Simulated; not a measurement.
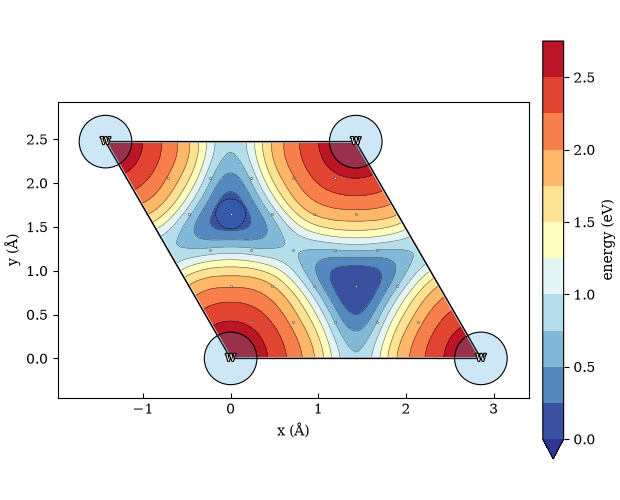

N on a W(111) slab cut from the Fm-3m phase, its upper half relaxed before the scan (3 atoms of substrate and one adsorbate in a 1 × 1 cell). N is moved over the surface cell; relaxed at each place: the height of the adsorbate's atoms; substrate rigid; the origin of the map has the adsorbate above W3. Places are given modulo a cell vector. The map is drawn in real space over the plane of the surface. Grid: 6 × 6 points; 10 points were computed and 26 follow by symmetry. All energies are given in eV relative to the lowest grid point. With one adsorbate in each 1 × 1 cell, its nearest image is 2.9 Å away, so neighbouring adsorbates interact. The calculation used DFT PBE, scalar-relativistic, plane waves, PAW. Settings: cutoff 420 eV, k-mesh 9×9×1, gaussian smearing 0.1 eV, no spin polarisation.

Drawn: filled contours, dots at the grid points, labelled circles for the atoms of the top layer and small ones for the second layer, the outline of one cell of the plane. Between grid points the surface is interpolated.

The lowest grid point is at a threefold hollow over a third-layer W atom, (4/6, 2/6) of the cell vectors. There is a further well near a threefold hollow over a second-layer W atom, (2/6, 4/6) of the cell vectors (0.09 eV above the lowest at that grid point). The highest grid point, the top site over a surface W atom, (0/6, 0/6) of the cell vectors, lies 2.74 eV above the lowest. On the interpolated surface the easiest way out of the lowest well to the well at a threefold hollow over a second-layer W atom, (2/6, 4/6) of the cell vectors passes a barrier of about 0.78 eV. At the lowest point the adsorbate has 3 W at 1.96 Å as nearest neighbours, at the highest 1 W at 1.72 Å. Its relaxed height above the top atom is 1.06 Å at the lowest and 1.72 Å at the highest point.

N is replaced by F; all else is set up alike. With one adsorbate in each 1 × 1 cell, its nearest image is 2.9 Å away, so neighbouring adsorbates interact. The runs have no spin polarisation; a magnetic state may lie lower.

What will the new map look like?

The minimum (interpolated where it lies between grid points) moves from a threefold hollow over a third-layer W atom, (4/6, 2/6) of the cell vectors to a threefold hollow over a second-layer W atom, (2/6, 4/6) of the cell vectors. The highest place moves from the top site over a surface W atom, (0/6, 0/6) of the cell vectors to (2/6, 1/6) of the cell vectors [nearest 1 W at 1.94 Å]. The span from the lowest to the highest grid point shrinks from 2.74 to 0.59 eV. The easiest pass out of the lowest well goes from about 0.78 to about 0.37 eV on the interpolated surfaces. Higher wells of the new map: a threefold hollow over a third-layer W atom, (4/6, 2/6) of the cell vectors, 0.31 eV up (that grid point lay 0.00 eV up before); the top site over a surface W atom, (0/6, 0/6) of the cell vectors, 0.44 eV up (that grid point lay 2.74 eV up before). In the new map: at the lowest point the adsorbate has 3 W at 2.22 Å as nearest neighbours, at the highest 1 W at 1.94 Å. Its relaxed height above the top atom is 1.48 Å at the lowest and 1.75 Å at the highest point.

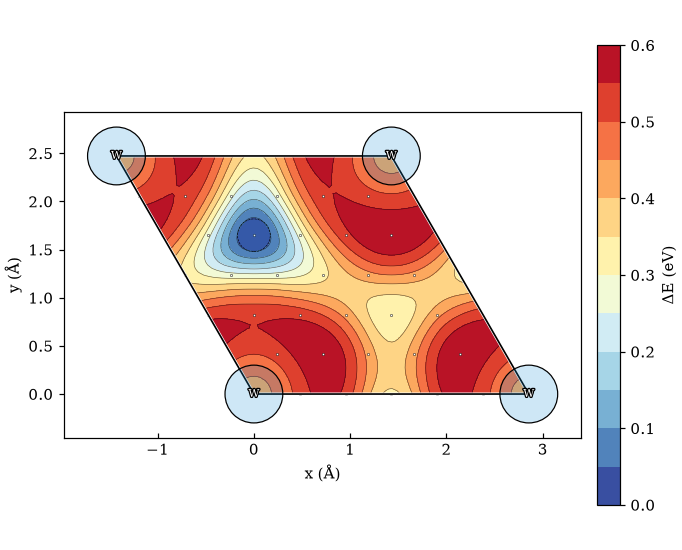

The map after the change, on a colour scale of its own. Drawn: filled contours, dots at the grid points, labelled circles for the atoms of the top layer and small ones for the second layer, the outline of one cell of the plane. Between grid points the surface is interpolated.

PAW datasets: the set soft_1.

Timing: of two timed runs behind this (inputs of 4 atoms), the shorter took 1.8 min of wall time and the longer 24 min, on one thread of AMD EPYC 7571 or AMD EPYC 9R45 (Zen 5). Launch command: `dft run input.yaml --threads 1 --pin off --max-ram 3072MiB --backend cpu --events-out ev --progress --plain --runs-dir out`. The hosts were shared with other jobs. The program was a development build.
